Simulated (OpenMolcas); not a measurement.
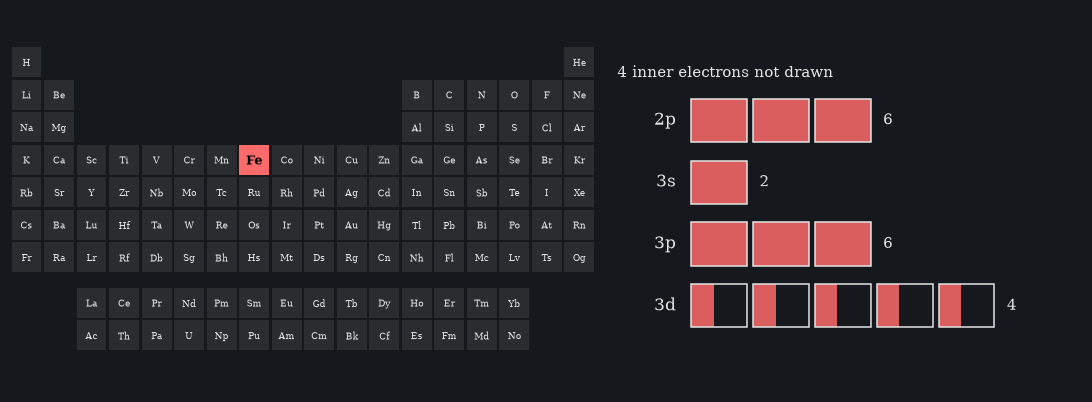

Fig. 1: Left, the place of iron in the periodic table; right, the outer shells of the leading configuration of the lowest level: a box for each of the 2l + 1 orbitals, shaded by the share of the shell that is filled, with the electron count at the right.

## Run report: Fe⁴⁺, multiconfigurational calculation

- system: Fe⁴⁺, among 5 point charges of −2 e at 1.66 Å, trigonal bipyramid (D3h), axial distortion 1.02, whose field is part of the energies.
- method: state-averaged SS-CASPT2, IPEA shift 0.25, imaginary shift 0.1 hartree, closed shells 3s 3p correlated, active space 4 electrons in the shell 3d, basis ANO-RCC-VDZP, DKH2 scalar Hamiltonian, spin-orbit coupling by RASSI with atomic mean-field integrals (OpenMolcas)

## The input
```
&GATEWAY
Coord
1

Fe 0.0 0.0 0.0
Basis=ANO-RCC-VDZP
Group=NoSym
NoMove
AngMom=0.0 0.0 0.0
AMFI
XField
5 Angstrom 0
1.660000 0.000000 0.000000 -2.000000
-0.830000 1.437602 0.000000 -2.000000
-0.830000 -1.437602 0.000000 -2.000000
0.000000 0.000000 1.693200 -2.000000
0.000000 0.000000 -1.693200 -2.000000
&SEWARD
&RASSCF
FileOrb=start.orb
Symmetry=1
Spin=5
nActEl=4 0 0
Inactive=9
Ras2=5
CIRoot=5 5 1
SDav=5
CIMx=300
Iter=120 100
PrWF=0.3
OrbListing=Nothing
MaxOrb=0
>>> COPY $Project.JobIph JOB001
&RASSCF
FileOrb=start.orb
Symmetry=1
Spin=3
nActEl=4 0 0
Inactive=9
Ras2=5
CIRoot=45 45 1
SDav=45
CIMx=300
Iter=120 100
PrWF=0.3
OrbListing=Nothing
MaxOrb=0
>>> COPY $Project.JobIph JOB002
&RASSCF
FileOrb=start.orb
Symmetry=1
Spin=1
nActEl=4 0 0
Inactive=9
Ras2=5
CIRoot=50 50 1
SDav=50
CIMx=300
Iter=120 100
PrWF=0.3
OrbListing=Nothing
MaxOrb=0
>>> COPY $Project.JobIph JOB003
&RASSI
NrOfJobIphs=3 5 45 50
1 2 3 4 5
1 2 3 4 5 6 7 8 9 10 11 12 13 14 15 16 17 18 19 20 21 22 23 24 25 26 27
28 29 30 31 32 33 34 35 36 37 38 39 40 41 42 43 44 45
1 2 3 4 5 6 7 8 9 10 11 12 13 14 15 16 17 18 19 20 21 22 23 24 25 26 27
28 29 30 31 32 33 34 35 36 37 38 39 40 41 42 43 44 45 46 47 48 49 50
IphNames
JOB001
JOB002
JOB003
EJob
SpinOrbit
DIPRint=1.0
SOCoupling=1000.0
Subsets=2
Property=9
'ANGMOM' 1 'ANGMOM' 2 'ANGMOM' 3 'MLTPL  1' 1 'MLTPL  1' 2 'MLTPL  1' 3
'AMFI' 1 'AMFI' 2 'AMFI' 3
SOProperty=3
'ANGMOM' 1 'ANGMOM' 2 'ANGMOM' 3
>>> COPY JOB001 $Project.JobIph
&CASPT2
Multistate=5 1 2 3 4 5
NoMult
Frozen=5
IPEA=0.25
Imaginary=0.1
MaxIter=60
WThr=0.0 0.3 0.05
PrWF=0.5
NoMix
>>> COPY JOB002 $Project.JobIph
&CASPT2
Multistate=45 1 2 3 4 5 6 7 8 9 10 11 12 13 14 15 16 17 18 19 20 21 22
23 24 25 26 27 28 29 30 31 32 33 34 35 36 37 38 39 40 41 42 43 44 45
NoMult
Frozen=5
IPEA=0.25
Imaginary=0.1
MaxIter=60
WThr=0.0 0.3 0.05
PrWF=0.5
NoMix
>>> COPY JOB003 $Project.JobIph
&CASPT2
Multistate=50 1 2 3 4 5 6 7 8 9 10 11 12 13 14 15 16 17 18 19 20 21 22
23 24 25 26 27 28 29 30 31 32 33 34 35 36 37 38 39 40 41 42 43 44 45 46
47 48 49 50
NoMult
Frozen=5
IPEA=0.25
Imaginary=0.1
MaxIter=60
WThr=0.0 0.3 0.05
PrWF=0.5
NoMix
```

The file start.orb holds starting orbitals from an earlier step. A driver script formed the levels outside the program, from RASSI's spin-orbit matrix and the CASPT2 energies (for multi-state variants, the effective Hamiltonian), averaged over the components of each term or state. The log and the time are those of the CASPT2 step.

Run as:
```bash
OMP_NUM_THREADS=1 MOLCAS_MEM=1689 MOLCAS_PROJECT=a pymolcas a.inp > a.log  # once for each step of the input, in one work folder
```

## Log (extracts)
```
--- CASPT2 ---
Orbital specifications:
      -----------------------

      Symmetry species                           1
                                                 a
      Frozen orbitals                            5
      Inactive orbitals                          4
      Active orbitals                            5
      Secondary orbitals                        20
      Deleted orbitals                           0
      Number of basis functions                 34
Type of calculation                        SS-CASPT2
      Fock operator                              state-specific
      IPEA shift                                 0.25
      Real shift                                 0.00
      Imaginary shift                            0.10
      The input orbitals will be transformed to quasi-canonical
Reference energy:       -1280.1746075602
      E2 (Non-variational):      -0.2319939634
      Shift correction:          -0.0000509890
      E2 (Variational):          -0.2320449525
      Total energy:           -1280.4066525127
      Residual norm:              0.0000007616
      Reference weight:           0.96848
      Contributions to the CASPT2 correlation energy
      Active & Virtual Only:         -0.0257041057
      One Inactive Excited:          -0.1150130968
      Two Inactive Excited:          -0.0912767610
Reference energy:       -1280.1517872986
      E2 (Non-variational):      -0.2309102552
      Shift correction:          -0.0000495511
      E2 (Variational):          -0.2309598063
      Total energy:           -1280.3827471049
      Residual norm:              0.0000008421
      Reference weight:           0.96883
      Contributions to the CASPT2 correlation energy
      Active & Virtual Only:         -0.0250360337
      One Inactive Excited:          -0.1147196548
      Two Inactive Excited:          -0.0911545668
::    CASPT2 Root  1     Total energy:  -1280.40665251
::    CASPT2 Root  2     Total energy:  -1280.38274710
::    CASPT2 Root  3     Total energy:  -1280.38274705
::    CASPT2 Root  4     Total energy:  -1280.38192915
::    CASPT2 Root  5     Total energy:  -1280.38249592
--- CASPT2 ---
Orbital specifications:
      -----------------------

      Symmetry species                           1
                                                 a
      Frozen orbitals                            5
      Inactive orbitals                          4
      Active orbitals                            5
      Secondary orbitals                        20
      Deleted orbitals                           0
      Number of basis functions                 34
Type of calculation                        SS-CASPT2
      Fock operator                              state-specific
      IPEA shift                                 0.25
      Real shift                                 0.00
      Imaginary shift                            0.10
      The input orbitals will be transformed to quasi-canonical
Reference energy:       -1280.0494769719
      E2 (Non-variational):      -0.2337423773
      Shift correction:          -0.0000560228
      E2 (Variational):          -0.2337984001
      Total energy:           -1280.2832753720
      Residual norm:              0.0000002664
      Reference weight:           0.96788
      Contributions to the CASPT2 correlation energy
      Active & Virtual Only:         -0.0251947320
      One Inactive Excited:          -0.1213811544
      Two Inactive Excited:          -0.0871664909
Reference energy:       -1280.0494187471
      E2 (Non-variational):      -0.2337687222
      Shift correction:          -0.0000565298
      E2 (Variational):          -0.2338252520
      Total energy:           -1280.2832439991
      Residual norm:              0.0000002678
      Reference weight:           0.96784
      Contributions to the CASPT2 correlation energy
      Active & Virtual Only:         -0.0252233640
      One Inactive Excited:          -0.1213825171
      Two Inactive Excited:          -0.0871628411
::    CASPT2 Root  1     Total energy:  -1280.28327537
::    CASPT2 Root  2     Total energy:  -1280.28324400
::    CASPT2 Root  3     Total energy:  -1280.28255143
::    CASPT2 Root  4     Total energy:  -1280.28232421
::    CASPT2 Root  5     Total energy:  -1280.27538703
::    CASPT2 Root  6     Total energy:  -1280.27535273
::    CASPT2 Root  7     Total energy:  -1280.27590611
::    CASPT2 Root  8     Total energy:  -1280.27590678
::    CASPT2 Root  9     Total energy:  -1280.27732113
::    CASPT2 Root 10     Total energy:  -1280.26481857
::    CASPT2 Root 11     Total energy:  -1280.26481817
::    CASPT2 Root 12     Total energy:  -1280.27044809
::    CASPT2 Root 13     Total energy:  -1280.26058354
::    CASPT2 Root 14     Total energy:  -1280.26058474
::    CASPT2 Root 15     Total energy:  -1280.26103272
::    CASPT2 Root 16     Total energy:  -1280.26093943
::    CASPT2 Root 17     Total energy:  -1280.25843041
::    CASPT2 Root 18     Total energy:  -1280.25969600
::    CASPT2 Root 19     Total energy:  -1280.25969609
::    CASPT2 Root 20     Total energy:  -1280.25601205
::    CASPT2 Root 21     Total energy:  -1280.25604337
::    CASPT2 Root 22     Total energy:  -1280.24679362
::    CASPT2 Root 23     Total energy:  -1280.24675701
::    CASPT2 Root 24     Total energy:  -1280.24493936
::    CASPT2 Root 25     Total energy:  -1280.24493951
::    CASPT2 Root 26     Total energy:  -1280.24031558
::    CASPT2 Root 27     Total energy:  -1280.24018837
::    CASPT2 Root 28     Total energy:  -1280.23200634
::    CASPT2 Root 29     Total energy:  -1280.22878934
::    CASPT2 Root 30     Total energy:  -1280.22876394
--- CASPT2 ---
Orbital specifications:
      -----------------------

      Symmetry species                           1
                                                 a
      Frozen orbitals                            5
      Inactive orbitals                          4
      Active orbitals                            5
      Secondary orbitals                        20
      Deleted orbitals                           0
      Number of basis functions                 34
Type of calculation                        SS-CASPT2
      Fock operator                              state-specific
      IPEA shift                                 0.25
      Real shift                                 0.00
      Imaginary shift                            0.10
      The input orbitals will be transformed to quasi-canonical
Reference energy:       -1279.9934433796
      E2 (Non-variational):      -0.2356065657
      Shift correction:          -0.0000572782
      E2 (Variational):          -0.2356638439
      Total energy:           -1280.2291072236
      Residual norm:              0.0000002523
      Reference weight:           0.96733
      Contributions to the CASPT2 correlation energy
      Active & Virtual Only:         -0.0234176423
      One Inactive Excited:          -0.1300582468
      Two Inactive Excited:          -0.0821306766
Reference energy:       -1279.9934426949
      E2 (Non-variational):      -0.2357629455
      Shift correction:          -0.0000573905
      E2 (Variational):          -0.2358203361
      Total energy:           -1280.2292630309
      Residual norm:              0.0000002543
      Reference weight:           0.96729
      Contributions to the CASPT2 correlation energy
      Active & Virtual Only:         -0.0234351128
      One Inactive Excited:          -0.1301965558
      Two Inactive Excited:          -0.0821312769
::    CASPT2 Root  1     Total energy:  -1280.22910722
::    CASPT2 Root  2     Total energy:  -1280.22926303
::    CASPT2 Root  3     Total energy:  -1280.22460319
::    CASPT2 Root  4     Total energy:  -1280.22158588
::    CASPT2 Root  5     Total energy:  -1280.22158610
::    CASPT2 Root  6     Total energy:  -1280.22858335
::    CASPT2 Root  7     Total energy:  -1280.22850857
::    CASPT2 Root  8     Total energy:  -1280.22010901
::    CASPT2 Root  9     Total energy:  -1280.22015272
::    CASPT2 Root 10     Total energy:  -1280.21542985
::    CASPT2 Root 11     Total energy:  -1280.21524890
::    CASPT2 Root 12     Total energy:  -1280.21569872
::    CASPT2 Root 13     Total energy:  -1280.21544155
::    CASPT2 Root 14     Total energy:  -1280.20480386
::    CASPT2 Root 15     Total energy:  -1280.20480354
::    CASPT2 Root 16     Total energy:  -1280.20031992
::    CASPT2 Root 17     Total energy:  -1280.20027896
::    CASPT2 Root 18     Total energy:  -1280.21408111
::    CASPT2 Root 19     Total energy:  -1280.20377241
::    CASPT2 Root 20     Total energy:  -1280.20377271
::    CASPT2 Root 21     Total energy:  -1280.18106396
::    CASPT2 Root 22     Total energy:  -1280.18132385
::    CASPT2 Root 23     Total energy:  -1280.18261248
::    CASPT2 Root 24     Total energy:  -1280.17363814
::    CASPT2 Root 25     Total energy:  -1280.17360920
::    CASPT2 Root 26     Total energy:  -1280.17450218
::    CASPT2 Root 27     Total energy:  -1280.15706669
::    CASPT2 Root 28     Total energy:  -1280.15706655
::    CASPT2 Root 29     Total energy:  -1280.14641607
::    CASPT2 Root 30     Total energy:  -1280.14634667
```

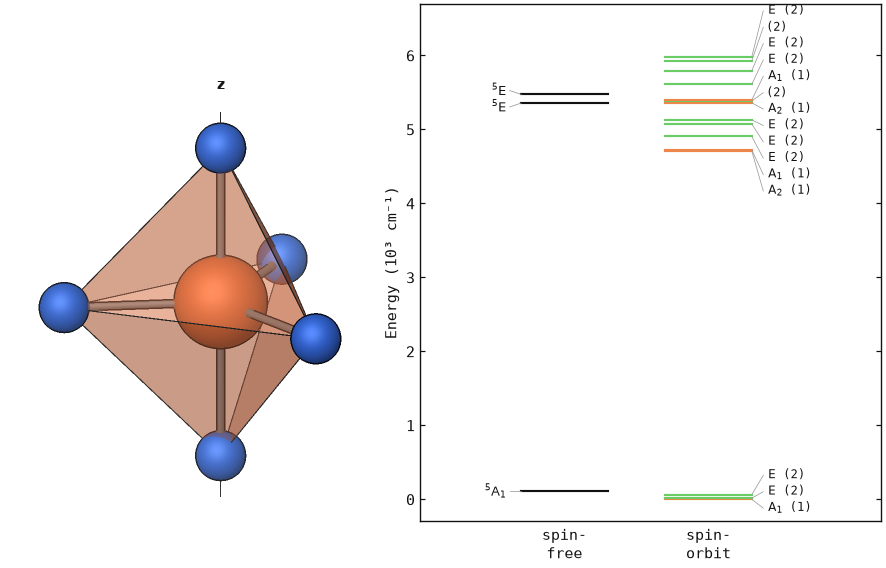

Fig. 2: Fe⁴⁺ (3d⁴) among 5 point charges of −2 e at 1.66 Å, arranged as: trigonal bipyramid (D3h), axial distortion 1.02, with its levels. Labels give the representation in O, Td, D4 or D3 as the site allows (double group for half-integer spin) where it could be assigned and, in brackets, the degeneracy; spin-free states, where drawn, share the zero of the spin-orbit levels. The ground level is A₁, non-degenerate, 100 % from states of spin multiplicity 5. The next level lies at 15 cm⁻¹ (E). The lowest spin-free state is ⁵A₁, from the free-ion D term; of the same spin there follow at 5,250 cm⁻¹ (⁵E) and 5,360 cm⁻¹ (⁵E) above it.

## Summary

```
                                 quantity                                                                 value
                                  outcome                                                             converged
      energy of the lowest spin-free term                                                   −1280.40665 hartree
    energy of the lowest spin-orbit level                                                   −1280.40715 hartree
                CASPT2 correlation energy                                                       −0.2320 hartree
largest spread among components of a term                                                            124.4 cm⁻¹
                  lowest reference weight                                                                 0.956
                                 hardware  1 thread of Arm Neoverse V1, 24 GiB of memory available, shared host
                                wall time                                                                 8.6 s
```

## Notes

The components of ⁵E, which symmetry makes degenerate, are split by 124 cm⁻¹ in CASPT2, and those of 3 more by over 50 cm⁻¹. This is an artefact; the levels of such states rest on averages and are uncertain by about as much. To bear in mind: point charges lack covalency, field too small at true ligand charges; small active space favours high spin, ground spin may be wrong.
